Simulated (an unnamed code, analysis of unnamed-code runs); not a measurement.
# AlN (P6_3mc): N_i (6-fold void), q = −3, part 2 of 2

How does the lattice of AlN (P6_3mc) respond to N_i (6-fold void) at charge −3, and which states lie at the filling edge? The model is a cell of 72 host atoms with 1 N put in.

unnamed code; plane-wave PAW DFT, PBE; relaxation and single points of a defect supercell at fixed charge in a uniform background.

So far: The structure; Geometry, PBE.

### 3. Single point

Level of this step: plane-wave PAW DFT, PBE; single point of a charged defect supercell on the structure relaxed with PBE; PAW set soft_1 (unnamed code).

The relaxed structure is kept and the sampling changed to a 2×2×2 shifted mesh. This run also reports how far each state near the gap is spread.

The sampling is now a 2×2×2 shifted mesh.

The input, qm3.point/input.yaml:

```yaml
crystal:
  checkpoint: "../qm3.relax_smeared.run"
  host: checkpoint
total_charge: -3
basis:
  ecutwfc: 420
  xc_grid: 2
hamiltonian:
  xc: pbe
  pseudopotentials: { kind: paw, paw: { folder: soft_1 } }
kpoints:
  mp_grid: { grid: [2, 2, 2], shift: [0.5, 0.5, 0.5] }
scf:
  occupations: { method: fermi_dirac, width: 0.01 }
  max_iter: 80
output:
  forces: true
  eigenvalues: true
  charged_corrections:
    epsilon: [4.49, 4.49, 4.72]
    static_epsilon: [8.15, 8.15, 9.65]
    defect_position: [0.666667, 0.666667, 0.345]
  eigenstates: { localisation: true }
  populations: true
  band_densities: [{ bands: [v1, v1] }, { bands: [c1, c1] }]
  write_density: true
  write_potential: true
  volumetric_format: npy
  elf: true
checkpoint:
  read: "../qm3.relax_smeared.run"
  write: "../qm3.point.run"
  compress: false
  write_wavefunctions: false
  write_every: 100000
```

Command:

```
$ dft run input.yaml --threads 4 --pin off --max-ram 7536MiB --backend cpu --events-out ev --progress --plain --runs-dir out
```

Numbers of over 12 decimals in the logs are rounded to 6 here.

Log:

```text
[...]
crystal.checkpoint: the structure is that of <dir>, a `relax` run, at its step 7: its result, under pbe at a charge of -3 e; 73 atoms read, 0 with a starting moment; crystal.structure_sha256 for this input is
[...]
Crystal: 73 atoms, lattice volume = 766.132 Å³
Basis set: ecut = 420 eV, 14913 PW (Γ), exchange–correlation on 128×128×144 points (8 copies of the dense FFT grid, shifted against one another)
Bands: 221, of which v1, the nominal top of the filled ones, is band 148 counted from 1 (147 counted from 0)
Symmetry: 1 space group operations
[...]
k-points: 4 of 8 (time reversal used)
[...]
iter 1 solved again at ethr=3.37e-5 eV; its pass at ethr=3.10e-3 eV (dr2=9.97e-2 eV) is discarded
[...]
SCF iter   8: F=-33623.084604 eV  HF=-33623.084604 eV  |F-HF|=4.05e-9  |Δ(HF+E_count)|=   8.10e-8  Δρ=1.40e-6  dr2=1.63e-8  ethr=3.38e-11  ⟨swp⟩=12.8  Hψ=5374  notcnv=0
SCF 1 converged in 8 iterations: F = -33623.084604 eV  dr2 = 1.63e-8
[...]
SCF converged after 8 iterations
Free energy (F): -33623.084604 eV
[...]
Internal energy: -33623.084604 eV  (E = F + TS)
E sigma→0 (E₀):  -33623.084604 eV
Fermi energy:    10.196076 eV
[...]
--- Forces (eV/Å), atoms counted from 1 ---
  atom   1  Al     0.00747781    -0.00451338     0.06441207
  atom   2  Al    -0.02408149     0.01353322     0.06458725
  [... 30 atoms left out ...]
  atom  33  Al     0.00139160     0.04999949     0.04820437
  atom  34  Al     0.05716395     0.03462009     0.01706720
  atom  35  N      0.00107554    -0.02553793     0.04067515
  [... 5 atoms left out ...]
  atom  41  Al     0.04178590    -0.02470770     0.04785030
  [... 1 atom left out ...]
  atom  43  N     -0.02094396     0.01207039     0.04053816
  [... 14 atoms left out ...]
  atom  58  Al    -0.05780196     0.03244853     0.01790969
  [... 6 atoms left out ...]
  atom  65  Al    -0.04002245    -0.02481342     0.04693947
  atom  66  Al    -0.00188091    -0.06614282     0.01876173
  atom  67  N      0.02110020     0.01051826     0.03840733
  [... 5 atoms left out ...]
  atom  73  N     -0.00187687     0.00246850    -0.17773791
  max |Σ_I F_I| component: 7.35e-5 eV/Å
[...]
F Makov-Payne    = n/a  (the rows are of the electrons' constant alone; dft place-levels tells what screens the charge)
[...]
--- Band table (eV) ---
[...]
[... further k-points left out ...]
--- Löwdin populations: 73 sites ---
  site symbol       q [e]
     0     Al      1.9521
     1     Al      1.9476
  [... 30 atoms left out ...]
    32     Al      1.9705
    33     Al      1.9695
    34      N      6.0479
  [... 5 atoms left out ...]
    40     Al      1.9706
  [... 1 atom left out ...]
    42      N      6.0480
  [... 14 atoms left out ...]
    57     Al      1.9697
  [... 6 atoms left out ...]
    64     Al      1.9706
    65     Al      1.9695
    66      N      6.0479
  [... 5 atoms left out ...]
    72      N      6.0624
  spilling = 0.008257 (of n_electrons = 296.000000)
--- Band densities, each state counted as filled ---
  window                                       electrons  max residual (eV)  cut levels
  bands: [v1, v1]                               2.000000             1.1e-9           0
  bands: [c1, c1]                               2.000000             1.2e-4           0
```

It took 56 s on 4 threads of Arm Neoverse V1, shared host; peak memory 3.1 GiB; 3.5 min of CPU time.

Under PBE at a 2×2×2 shifted mesh the largest force component on this structure is 0.18 eV/Å, so it isn't at rest in these settings.

From eigenstates.tsv, first k-point; energies on the run's zero. The participation number counts the atoms that a state is spread over, of 73; bands count from 0.

```csv
spin,band,energy (eV),occupation,participation,largest share on,share
both,142,6.957,2.00,18.3,N43,0.12
both,143,7.035,2.00,20.7,N67,0.11
both,144,7.138,2.00,20.5,N67,0.11
both,145,8.552,2.00,6.1,N73,0.35
both,146,8.708,2.00,5.3,N73,0.38
both,147,8.822,2.00,5.7,N73,0.37
both,148,11.919,0.00,25.1,Al26,0.09
both,149,12.187,0.00,59.8,Al29,0.03
both,150,12.217,0.00,58.4,Al14,0.04
both,151,12.357,0.00,62.8,Al14,0.03
both,152,12.534,0.00,63.1,Al5,0.03
```

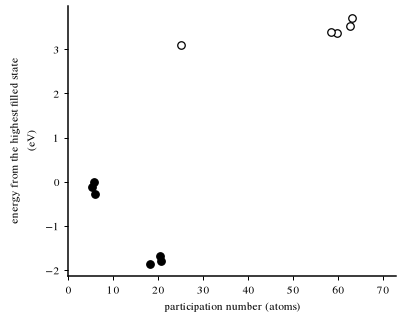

States next to the filling edge at the first k-point: energy against spread. Filled marks are occupied, open marks empty.

Under PBE at the first k-point of a 2×2×2 shifted mesh, the highest filled state is spread over 6 of 73 atoms, and the lowest empty one, 3.10 eV above it, is spread over 25 of 73 atoms.

Valence electrons by atom (Löwdin), nearest atoms first, with the excess over far atoms of the same element, which can also hold differences between inequivalent host sites (the log counts sites from 0):

```csv
atom,distance from the centre (Å),electrons,excess
N73,0.16,6.062,0.028
Al41,1.85,1.971,0.019
Al65,1.85,1.971,0.019
Al33,1.86,1.971,0.019
Al66,2.17,1.970,0.018
Al34,2.17,1.969,0.018
Al58,2.17,1.970,0.018
N43,2.36,6.048,0.014
```

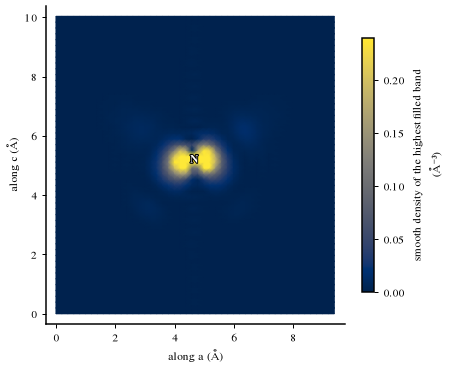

Smooth density of the highest filled band in the ac plane at fractional y = 0.667, through the centre, with atoms of N within 0.45 Å of it.

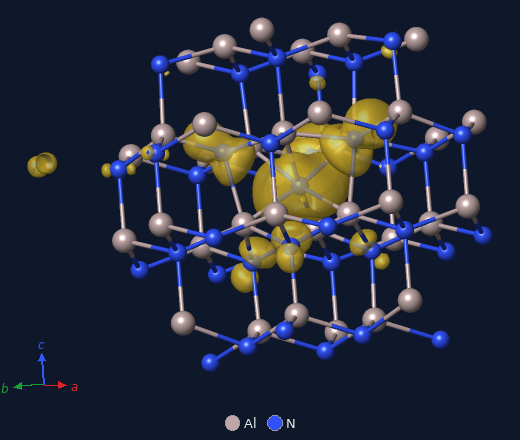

Surface of smooth density of the highest filled band = 0.022 Å⁻³, which holds about 70 % of the integral of its size. Atoms within 5.5 Å of the centre are drawn.

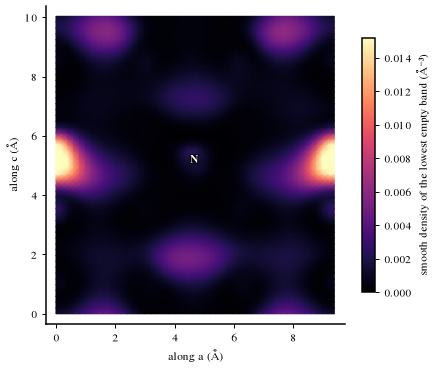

Smooth density of the lowest empty band in the ac plane at fractional y = 0.667, through the centre, with atoms of N within 0.45 Å of it.

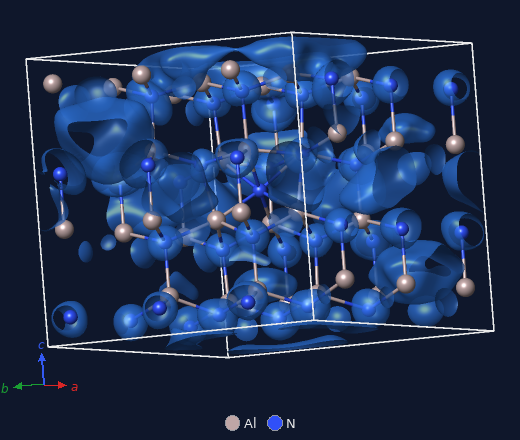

Surface of smooth density of the lowest empty band = 0.0033 Å⁻³, which holds about 70 % of the integral of its size. Bonds to atoms that aren't drawn are left out.

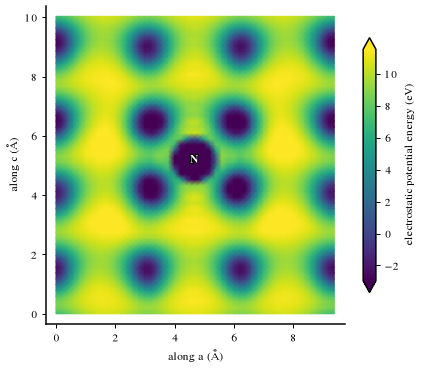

Electrostatic potential energy in the ac plane at fractional y = 0.667, through the centre, with atoms of N within 0.45 Å of it. With pseudopotentials it is smooth inside the atoms' cores, unlike the true potential.

### 4. A variation

The first relaxation is repeated from undisplaced atoms, with a change in its input.

The input, qm3.try0/input.yaml:

```yaml
crystal:
  lattice:
    - [3.12975696, 3.0e-08, 0.0]
    - [-1.5648785, 2.71044902, 0.0]
    - [0.0, 0.0, 5.0174033]
  atoms:
    - { symbol: Al, position: [0.66666667, 0.33333333, 0.49923537] }
    - { symbol: Al, position: [0.33333333, 0.66666667, 0.99923537] }
    - { symbol: "N", position: [0.66666667, 0.33333333, 0.88076463] }
    - { symbol: "N", position: [0.33333333, 0.66666667, 0.38076463] }
  supercell: [3, 3, 2]
  defects:
    - { interstitial: { symbol: "N", position: [0.666667, 0.666667, 0.345] } }
total_charge: -3
basis:
  ecutwfc: 420
  xc_grid: 2
hamiltonian:
  xc: pbe
  pseudopotentials: { kind: paw, paw: { folder: soft_1 } }
kpoints:
  mp_grid: { grid: [1, 1, 1] }
scf:
  occupations: { method: fermi_dirac, width: 0.01 }
  max_iter: 80
output:
  forces: true
  charged_corrections:
    epsilon: [4.49, 4.49, 4.72]
    static_epsilon: [8.15, 8.15, 9.65]
    defect_position: [0.666667, 0.666667, 0.345]
relax:
  f_tol: 0.01
  max_steps: 40
  escape_saddle: false
```

Log:

```text
[...]
Warning: the atoms were moved onto the symmetric positions of the space group found under crystal.symmetry.tolerance 1.0e-5 (fractional; [...]
[...]
Crystal: 73 atoms, lattice volume = 766.132 Å³
Basis set: ecut = 420 eV, 14913 PW (Γ), exchange–correlation on 128×128×144 points (8 copies of the dense FFT grid, shifted against one another)
Bands: 221, of which v1, the nominal top of the filled ones, is band 148 counted from 1 (147 counted from 0)
Symmetry: 6 space group operations
[...]
k-points: 1
[...]
SCF iter   1: F=—  HF=-33658.900995 eV  |F-HF|=—  |Δ(HF+E_count)|=         —  Δρ=1.29e-1  dr2=1.66e2  ethr=3.10e-3  ⟨swp⟩=6.0  Hψ=973  notcnv=0  defer=2
[...]
SCF iter  13: F=-33613.204589 eV  HF=-33613.204590 eV  |F-HF|=8.03e-7  |Δ(HF+E_count)|=   1.10e-6  Δρ=6.83e-6  dr2=8.80e-7  ethr=8.45e-10  ⟨swp⟩=2.0  Hψ=530  notcnv=0
SCF 1 converged in 13 iterations: F = -33613.204589 eV  dr2 = 8.80e-7
[...]
relax step   1: F+E_penalty+E_count = -33613.20458931 eV  Δ(F+E_penalty+E_count) = +0.000e0 eV  max|allowed force component| = 4.587e0 eV/Å  Δτ_max = 0.0000 Å  (13 SCF iters, dr2 threshold 2.50e-6 eV, accepted)
[...]
relax step   2: F+E_penalty+E_count = -33617.22205877 eV  Δ(F+E_penalty+E_count) = -4.017e0 eV  max|allowed force component| = 4.056e0 eV/Å  Δτ_max = 0.1584 Å  (7 SCF iters, dr2 threshold 1.00e-4 eV, accepted)
[...]
relax step   5: F+E_penalty+E_count = -33619.79018298 eV  Δ(F+E_penalty+E_count) = +1.638e-1 eV  max|allowed force component| = 7.526e-1 eV/Å  Δτ_max = 0.0630 Å  (6 SCF iters, dr2 threshold 9.66e-6 eV, rejected (line search))
[...]
relax step   8: F+E_penalty+E_count = -33620.01489725 eV  Δ(F+E_penalty+E_count) = -3.033e-4 eV  max|allowed force component| = 2.839e-3 eV/Å  Δτ_max = 0.0013 Å  (6 SCF iters, accepted)
NSCF: frozen V_eff on 1 k-points
[...]
SCF converged after 6 iterations
Free energy (F): -33620.014897 eV
[...]
Internal energy: -33620.014897 eV  (E = F + TS)
E sigma→0 (E₀):  -33620.014897 eV
Fermi energy:    9.869037 eV
[...]
--- Forces (eV/Å), atoms counted from 1 ---
  atom   1  Al    -0.00067295     0.00038853    -0.00054254
  atom   2  Al     0.00013727    -0.00007925    -0.00082078
  [... 30 atoms left out ...]
  atom  33  Al    -0.00000000     0.00283864    -0.00061116
  [... 1 atom left out ...]
  atom  35  N      0.00000000    -0.00083659     0.00031202
  [... 5 atoms left out ...]
  atom  41  Al     0.00245834    -0.00141932    -0.00061116
  [... 1 atom left out ...]
  atom  43  N     -0.00072451     0.00041829     0.00031202
  [... 16 atoms left out ...]
  atom  60  N     -0.00119285     0.00068869    -0.00151122
  [... 4 atoms left out ...]
  atom  65  Al    -0.00245834    -0.00141932    -0.00061116
  atom  66  Al    -0.00000000     0.00000315    -0.00101545
  atom  67  N      0.00072451     0.00041829     0.00031202
  atom  68  N      0.00000000    -0.00137739    -0.00151122
  [... 4 atoms left out ...]
  atom  73  N      0.00000000    -0.00000000     0.00188499
  max |Σ_I F_I| component: 1.92e-5 eV/Å
[...]
--- Band table (eV) ---
[...]
--- Relaxed structure (8 steps of the walk, 7 accepted, 0 SCFs on fresh bases) ---
  F+E_penalty+E_count = -33620.01489725 eV   max|allowed force component| = 2.839e-3 eV/Å
  atoms:
    - { symbol: Al, position: [0.223099, 0.110235, 0.250085] }
    - { symbol: Al, position: [0.111960, 0.221373, 0.495363] }
    [... 30 atoms left out ...]
    - { symbol: Al, position: [0.564545, 0.462423, 0.262934] }
    [... 1 atom left out ...]
    - { symbol: N, position: [0.538841, 0.411016, 0.457207] }
    [... 5 atoms left out ...]
    - { symbol: Al, position: [0.564545, 0.768789, 0.262934] }
    [... 1 atom left out ...]
    - { symbol: N, position: [0.538841, 0.794492, 0.457207] }
    [... 16 atoms left out ...]
    - { symbol: N, position: [0.782859, 0.550474, 0.179463] }
    [... 4 atoms left out ...]
    - { symbol: Al, position: [0.870911, 0.768789, 0.262934] }
    - { symbol: Al, position: [0.767861, 0.869056, 0.486337] }
    - { symbol: N, position: [0.922317, 0.794492, 0.457207] }
    - { symbol: N, position: [0.782859, 0.899051, 0.179463] }
    [... 4 atoms left out ...]
    - { symbol: N, position: [0.666667, 0.666667, 0.360504] }
```

The job ended after 33 s (4 threads; peak memory 0.83 GiB).

The change under test: symmetric start. Keys that steer the run, such as step limits, occupations and the start, can differ too, as the input shows.

The steps of the relaxation:

```csv
step,energy less that of the first step (eV),largest force component (eV/Å)
1,0.0000,4.5871
2,-4.0175,4.0557
3,-6.3686,2.8092
4,-6.7494,0.3930
5,-6.5856,0.7526
6,-6.8028,0.2078
7,-6.8100,0.0296
8,-6.8103,0.0028
```

Relaxation step 5 was tried and not accepted.

The run keeps the 6 symmetry operations that it works with, so distortions that break them were not tested.

The atoms that moved most (Å):

```csv
atom,dx,dy,dz,length
N67,0.235,0.136,0.169,0.320
N43,-0.235,0.136,0.169,0.320
N35,0.000,-0.272,0.169,0.320
Al34,0.140,0.081,-0.133,0.209
Al58,-0.140,0.081,-0.133,0.209
Al66,0.000,-0.161,-0.133,0.209
Al33,0.000,0.146,0.134,0.198
Al41,0.127,-0.073,0.134,0.198
```

With the change (symmetric start) the relaxation ends 0.000 eV below the first, level with it.

From the caveats of place-levels on the PBE run of this state at a 2×2×2 shifted mesh, each cut to its opening words:

- charge −3: it parts from the run that its charge is read beside by 3 carriers, of which the mean alone is read, by the spins about the atoms: that is narrow, but one of [...]
- charge −3: its displacements don't fall off away from the defect: farther atoms stand 0.049 Å off the host's places

The relaxation ends 93 meV an atom lower, with a largest force component of 0.0028 eV/Å.

### 5. Outcome

| Quantity | Value |
| --- | --- |
| charge | −3 |
| total moment | none, the run has no spin polarisation |
| energy gained in the first finished relaxation of this state as set up | 8.46 eV, from the start as set up |
| largest displacement from the places given at the start | 0.32 Å |
| neighbours of N73 | Al 1.93, Al 1.93, Al 1.93, Al 2.07, Al 2.07, Al 2.07 Å |
| correction by place-levels, image charge and alignment (PBE) | 1.88 eV |
| highest filled state at the first k-point | spread over 6 of 73 atoms |
| lowest empty state at the first k-point | 3.10 eV above it, spread over 25 of 73 atoms |

At charge −3 the cell relaxes by 8.46 eV from its start (a figure that depends in part on that start) in its first finished relaxation; after the last one (PBE) atoms stand up to 0.32 Å from the places given at the start; at the first k-point the highest filled state is spread over 6 of 73 atoms and the lowest empty one lies 3.10 eV above it. place-levels (PBE) holds charge −3 at 0 μB (lowest) and 2 μB (2.29 eV over the lowest), and puts (−2/−3) at 3.26 eV above the valence top, with a gap of 4.02 eV. The energy fell by 8.458 eV from the randomly displaced start; against the sites as typed, N67 ends farthest off, by 0.32 Å, once the mean shift is taken out. Against a neutral run at the same places, place-levels reads the difference in charge as narrow (1.28 Å where it is widest against the cell, wide from 1.41 Å); the carrier so read can be that of either run. With the change (symmetric start) the relaxation ends 0.000 eV below the first, level with it. Limits: PBE makes the gap too small and tends to spread out bound carriers; force components of up to 0.18 eV/Å remain in a run at the final settings.

[Logs are printed without paths, hosts, clocks, repeated set-up lines and the standing remarks that a program may print on its own settings, such as how far it seeks lower states.]

[Hosts, paths, dates, database ids (printed as entryN), source tags and the programs' standing remarks are cut or masked in the printed files.]

[A defect's name tells the site on which it was built; relaxed atoms can leave that site.]

[For some hosts the program warned that the k-mesh of the response run may be too coarse for force constants and the static dielectric constant; such warnings are not shown here.]
